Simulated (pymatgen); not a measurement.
# FeHO₂: X-ray and neutron lines compared

FeHO₂, orthorhombic, space group Pmn2₁ (No. 31); a = 2.994 Å, b = 4.432 Å and c = 4.937 Å. The two patterns below are simulations from the same structure, for Co Kα radiation (1.7903 Å) and neutrons of 1 Å (without magnetic scattering). The axis d doesn’t depend on the wavelength, so lines of the same planes stand at the same place.

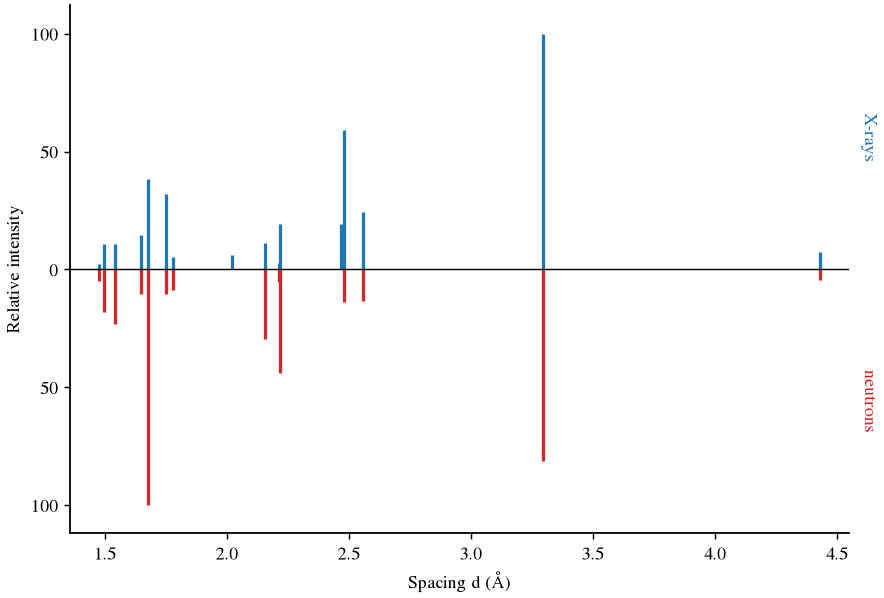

In the range that both cover, (011) (d = 3.298 Å) is the strongest line with X-rays and (121) (d = 1.675 Å) with neutrons. (121) goes from 38 % with X-rays to 100 % with neutrons. (110) goes from 59 % with X-rays to 14 % with neutrons. X-rays scatter from electrons, so Fe with 26 of them outweighs H with 1, and the atoms' scattering falls off towards small d. Neutrons scatter from nuclei, without such a fall-off, and with scattering lengths that have nothing to do with the number of electrons: 9.4 fm for Fe, 5.8 fm for O and −3.7 fm for H. The negative sign of H means a phase opposite to that of the other nuclei. Both patterns are scaled to their strongest line in the range shown; lines under about 2 % are missing.

Run times and hardware (pymatgen, FeHO2), all on 1 thread of Arm Neoverse V2, shared host:

| run | wall time |
| --- | --- |
| X-ray powder pattern | 1.2 s |
| neutron powder pattern | 1.3 s |
